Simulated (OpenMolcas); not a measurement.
# Run report: InCl2O (charge −1), single-point calculation (part 1 of 2)

InCl2O, charge −1, computed with r2SCAN/def2-SVPD, RKS (OpenMolcas 26.06).

The geometry is that of the parent species in another charge or spin state. The geometry comes from this level: PBE0-D4/def2-TZVP.

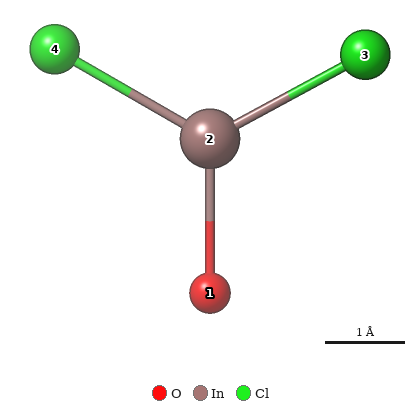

Figure 1. The input geometry (ball-and-stick view, seen on its broad side; atoms are numbered from 1 in the order of the input). Sticks mark near contacts.

### Input file
```
* Cl2InO Kohn-Sham DFT
>>> EXPORT MOLCAS_PRINT=2

&GATEWAY
 BASLIB=$CurrDir
 COORD
 4
 angstrom
 O        0.606300       1.014000       1.667600
 In       0.031700       0.016000       0.045400
 Cl       0.741600      -2.145000      -0.248200
 Cl      -1.324100       1.054700      -1.485200
 BASIS=def2-SVPD
 GROUP=NoSym

&SEWARD
 GRIDINPUT
 Grid=UltraFine
 End of Grid

&SCF
 CHARGE=-1
 KSDFT=2
 1.0 MGGA_X_R2SCAN
 1.0 MGGA_C_R2SCAN
 THRESHOLDS=1e-10 1e-07 1e-07 1e-05
 PRORBITALS=1 2
```

Launched with:
```bash
export MOLCAS_MEM=1860
pymolcas calc.input > calc.log
```

### What the program printed
```
--- Start Module: gateway ---

                                              &GATEWAY

                       available to each process: 1.9 GB of memory, 1 thread

 Basis Set     1 Label: O.DEF2-SVPD
 Basis set is read from library:.
 basistype.tbl is not found

 Basis Set     2 Label: IN.DEF2-SVPD
 Basis set is read from library:.
 basistype.tbl is not found

 Basis Set     3 Label: CL.DEF2-SVPD
 Basis set is read from library:.
 basistype.tbl is not found

++    Symmetry information:
      ---------------------

                    Character Table for C1

                             E
                    a        1  x, y, xy, Rz, z, xz, Ry, yz, Rx, I
--

++    Basis set information:
      ----------------------

      Basis set label: O.DEF2-SVPD.........

      Electronic valence basis set:
      ------------------
      Associated Effective Charge   8.000000 au
      Associated Actual Charge      8.000000 au
      Nuclear Model: Point charge

      Shell  nPrim  nBasis  Cartesian Spherical Contaminant
         s       8       4        X
         p       5       3        X
         d       2       2                 X

      Basis set label: IN.DEF2-SVPD....ECP.....

      Electronic valence basis set:
      ------------------
      Associated Effective Charge  21.000000 au
      Associated Actual Charge     49.000000 au
      Nuclear Model: Point charge

      Shell  nPrim  nBasis  Cartesian Spherical Contaminant
         s      11       5        X
         p       7       4        X
         d       7       3                 X

      Pseudo Potential specification:
      =======================================

      Number of Core Electrons:  28

      Potential  nTerms
           H       2
         s-H       4
         p-H       6
         d-H       6

      Effective Core Potential specification:
      =======================================

      Basis set label: CL.DEF2-SVPD.........

      Electronic valence basis set:
      ------------------
      Associated Effective Charge  17.000000 au
      Associated Actual Charge     17.000000 au
      Nuclear Model: Point charge

      Shell  nPrim  nBasis  Cartesian Spherical Contaminant
         s      11       5        X
         p       8       4        X
         d       2       2                 X
--

++    Molecular structure info:
      -------------------------

                    ************************************************
                    **** Cartesian Coordinates / bohr, angstrom ****
                    ************************************************

     Center  Label                x              y              z                     x              y              z
        1      O1               1.145741       1.916182       3.151307              0.606300       1.014000       1.667600
        2      IN2              0.059904       0.030236       0.085794              0.031700       0.016000       0.045400
        3      CL3              1.401421      -4.053463      -0.469030              0.741600      -2.145000      -0.248200
        4      CL4             -2.502186       1.993094      -2.806621             -1.324100       1.054700      -1.485200

                    ***************************************
                    *    InterNuclear Distances / bohr    *
                    ***************************************

               1 O1            2 IN2           3 CL3           4 CL4
    1 O1       0.000000
    2 IN2      3.759416        0.000000
    3 CL3      6.986335        4.334061        0.000000
    4 CL4      6.986430        4.333957        7.567254        0.000000

                    *******************************************
                    *    InterNuclear Distances / angstrom    *
                    *******************************************

               1 O1            2 IN2           3 CL3           4 CL4
    1 O1       0.000000
    2 IN2      1.989397        0.000000
    3 CL3      3.697009        2.293486        0.000000
    4 CL4      3.697059        2.293431        4.004418        0.000000
--

            Nuclear Potential Energy            286.55507483 au

--- Stop Module: gateway /rc=_RC_ALL_IS_WELL_ ---

--- Start Module: seward ---

                                              &SEWARD

                       available to each process: 1.9 GB of memory, 1 thread

               SEWARD will generate:
                  Multipole Moment integrals up to order  2
                  Kinetic Energy integrals
                  Nuclear Attraction integrals (point charge)
                  One-Electron Hamiltonian integrals modified with ECP contributions
                  Velocity integrals
                  Pseudo Potential integrals
                  Orbital angular momentum around ( -0.0661  -0.1888  -0.2703 )
                  Velocity quadrupole around ( -0.0661  -0.1888  -0.2703 )
                  Two-Electron Repulsion integrals

                   Integrals are discarded if absolute value <: 1.00E-14
                   Integral cutoff threshold is set to       <: 1.00E-16

            Nuclear Potential Energy            286.55507483 au

      Basis set specifications :
      Symmetry species         a
      Basis functions          109

--- Stop Module: seward /rc=_RC_ALL_IS_WELL_ ---
--- Module seward spent 6 seconds ---

--- Start Module: scf ---

                                                &SCF

                       available to each process: 1.9 GB of memory, 1 thread

 ###############################################################################
 ###     Minimized-density-differences option turned off!                    ###
 ###############################################################################
++    Input section:
      --------------

      Header of the integral files:

      Cartesian coordinates in angstrom:
      -----------------------------------------------------
      No.  Label        X            Y            Z
      -----------------------------------------------------
       1   O1         0.60630000   1.01400000   1.66760000
       2   IN2        0.03170000   0.01600000   0.04540000
       3   CL3        0.74160000  -2.14500000  -0.24820000
       4   CL4       -1.32410000   1.05470000  -1.48520000
      -----------------------------------------------------
      Nuclear repulsion energy =  286.55507483
--

++    Orbital specifications:
      -----------------------

      Symmetry species               1
                                     a
      Frozen orbitals                0
      Aufbau                        32
      Start temperature = 0.500
      End temperature   = 0.010
      Temperature Factor= 0.460
      Deleted orbitals               0
      Total number of orbitals     109
      Number of basis functions    109
--

      Molecular charge                          -1.000

      Numerical integration parameters
      --------------------------------
      Radial quadrature type:                         MHL
      Size of radial grid:                            99
      Lebedev angular grid:                           41
      Angular grid pruned with the crowding factor:  1.00E+10
                                 and fading factor:  1.00E+01
      Screening threshold for integral computation:   1.00E-11
      Radial quadrature accuracy:                     1.00E-25
      Maximum batch size:                             128
      AO values are stored on disk
      The same grid will be used for all iterations.

      DFT functional specifications
      -----------------------------
      Using Libxc version: 6.2.2
      Please cite the following reference:
      S. Lehtola, C. Steigemann, M. J.T. Oliveira, and M. A.L. Marques.,  SoftwareX 7, 1–5 (2018) doi:10.1016/j.softx.2017.11.002

++    Optimization specifications:
      ----------------------------

      SCF Algorithm: Conventional
      D(i)-D(i-1) density differences are used
      Number of density matrices in core                 5
      Maximum number of NDDO SCF iterations            400
      Maximum number of HF SCF iterations              400
      Threshold for SCF energy change             1.00E-10
      Threshold for density matrix                1.00E-07
      Threshold for Fock matrix                   1.00E-07
      Threshold for linear dependence             1.00E-09
      Threshold at which DIIS is turned on        1.50E-01
      Maximum depth in the DIIS procedure                5
      Maximum depth in the BFGS Hessian update          30
      Threshold at which QNR/C2DIIS is turned on  7.50E-02
      Threshold for Norm(delta) (QNR/C2DIIS)      1.00E-05
      All orbitals punched on: SCFORB
--

      Input vectors read from INPORB
      Orbital file label: *Guess orbitals

++ Convergence information
                                   [...]      iterations: Energy and convergence statistics

Iter     Tot. [...]      One-elec.       Two-elec.     Energy      Max Dij or  Max Fij      DNorm      TNorm      AccCon     Time
         Energy          Energy          Energy        Change      Delta Norm                                                in Sec.

 The total and one-electron energies are shifted by a value of      1000. a.u.

   1  -164.047486939 -1336.920712669   886.318150904   0.00E+00    5.67E-01*   1.84E+01*    2.20E+01   2.64E+02   None         2.
   2  -174.366563427 -1327.107448048   866.185809796  -1.03E+01*   4.45E-01*   9.95E-01*    1.49E+02   2.59E+02   EDIIS        2.
   3  -142.119243780 -1321.308207561   892.633888956   3.22E+01*   1.59E-01*   6.07E-01*    1.49E+02   2.63E+02   EDIIS        2.
   4  -182.745687758 -1399.819707947   930.518945363  -4.06E+01*   3.25E-01*   3.37E-01*    1.16E+02   2.69E+02   EDIIS        2.
   5  -179.193318553 -1350.648715784   884.900322406   3.55E+00*   2.93E-01*   1.90E-01*    2.44E+01   2.63E+02   EDIIS        2.
   6  -185.236894940 -1364.268295779   892.476326013  -6.04E+00*   6.71E-01*   2.03E-01*    1.35E+01   2.65E+02   EDIIS        2.
   7  -180.210724926 -1379.270338409   912.504538657   5.03E+00*   4.75E-01*   1.04E-01*    1.35E+01   2.66E+02   EDIIS        2.
   8  -185.362915311 -1383.072886576   911.154896440  -5.15E+00*   5.15E-01*   6.07E-02*    3.13E+00   2.67E+02   EDIIS        2.
   9  -185.304618518 -1372.690858299   900.831164956   5.83E-02*   2.77E-01*   6.29E-02*    1.74E+00   2.66E+02   EDIIS        2.
  10  -185.441464884 -1374.805295813   902.808756104  -1.37E-01*   1.37E-01*   4.05E-02*    1.18E+00   2.66E+02   EDIIS        2.
  11  -185.523902615 -1375.084963136   903.005985696  -8.24E-02*   9.30E-02*   2.85E-02*    6.41E-01   2.66E+02   EDIIS        2.
  12  -185.533906852 -1374.267734651   902.178752973  -1.00E-02*   7.72E-02*   2.99E-02*    5.33E-01   2.66E+02   EDIIS        2.
  13  -185.534839704 -1374.898799000   902.808884471  -9.33E-04*   6.54E-02*   1.74E-02*    3.40E-01   2.66E+02   EDIIS        2.

       Fermi aufbau procedure completed!
      nOcc=   32

  14  -185.539744032 -1374.516535128   902.421716271  -4.90E-03*   2.24E-02*   5.38E-03*    2.21E-01   2.66E+02   c2DIIS       2.
  15  -185.543380849 -1374.653577856   902.555122181  -3.64E-03*   6.89E-02*   5.81E-03*    1.09E-01   2.66E+02   QNRc2DIIS    2.
  16  -185.536977551 -1374.564197815   902.472145439   6.40E-03*   5.79E-02*   3.00E-02*    2.90E-01   2.66E+02   QNRc2DIIS    2.
  17  -185.543485258 -1374.700124806   902.601564722  -6.51E-03*   4.48E-02*   5.18E-03*    2.43E-01   2.66E+02   QNRc2DIIS    2.
  18  -185.541152154 -1374.540020203   902.443793224   2.33E-03*   3.89E-02*   1.55E-02*    2.07E-01   2.66E+02   QNRc2DIIS    2.
  19  -185.543355729 -1374.652628085   902.554197531  -2.20E-03*   1.56E-02*   6.04E-03*    1.65E-01   2.66E+02   QNRc2DIIS    2.
  20  -185.543898401 -1374.657834116   902.558860889  -5.43E-04*   5.39E-04*   1.49E-04*    6.93E-02   2.66E+02   QNRc2DIIS    2.
  21  -185.543898648 -1374.658610679   902.559637206  -2.46E-07*   1.80E-04*   5.42E-05*    2.30E-03   2.66E+02   QNRc2DIIS    2.
  22  -185.543898675 -1374.657425145   902.558451645  -2.71E-08*   2.98E-05*   5.55E-06*    8.30E-04   2.66E+02   QNRc2DIIS    2.
  23  -185.543898676 -1374.658021488   902.559047987  -1.21E-09*   7.38E-06    2.49E-06*    1.49E-04   2.66E+02   QNRc2DIIS    2.
  24  -185.543898676 -1374.657889748   902.558916246  -1.23E-10*   1.45E-06    5.54E-07*    3.88E-05   2.66E+02   QNRc2DIIS    2.
  25  -185.543898676 -1374.657892124   902.558918623   0.00E+00    3.83E-07    1.52E-07*    8.41E-06   2.66E+02   QNRc2DIIS    2.
  26  -185.543898676 -1374.657891288   902.558917786   9.09E-13*   7.70E-08    1.47E-08     2.59E-06   2.66E+02   QNRc2DIIS    2.
  27  -185.543898676 -1374.657892225   902.558918723  -2.73E-12    2.88E-08    6.68E-09     4.29E-07   2.66E+02   QNRc2DIIS    2.

       Convergence after  27 Iterations
--

 *****************************************************************************************************************************
 *                                             SCF/KS-DFT Program, Final results                                             *
 *                                                       Final Results                                                       *
 *****************************************************************************************************************************

::    Total KS-DFT energy                           -1185.5438986761
      One-electron energy                           -2374.6578922246
      Two-electron energy                             902.5589187232
      Nuclear repulsion energy                        286.5550748253
      Kinetic energy (interpolated)                  1065.9350924447
      Virial theorem                                    1.1122102153
      Total spin, S(S+1)                                0.0000000000
      Total spin, S                                     0.0000000000
      Max non-diagonal density matrix element           0.0000000261
      Max non-diagonal Fock matrix element              0.0000000033

      All orbitals with orbital energies smaller than  E(LUMO)+0.5 are printed

++    Molecular orbitals:
      -------------------

      Title: RKS-DFT orbitals

      Molecular orbitals for symmetry species 1: a
```

Run time: the OpenMolcas run behind this (4 atoms in its input) needed 68 s (wall time) on one thread of Intel Xeon Platinum 8259CL (Skylake/Cascade Lake). The host was shared, so the time is rough.
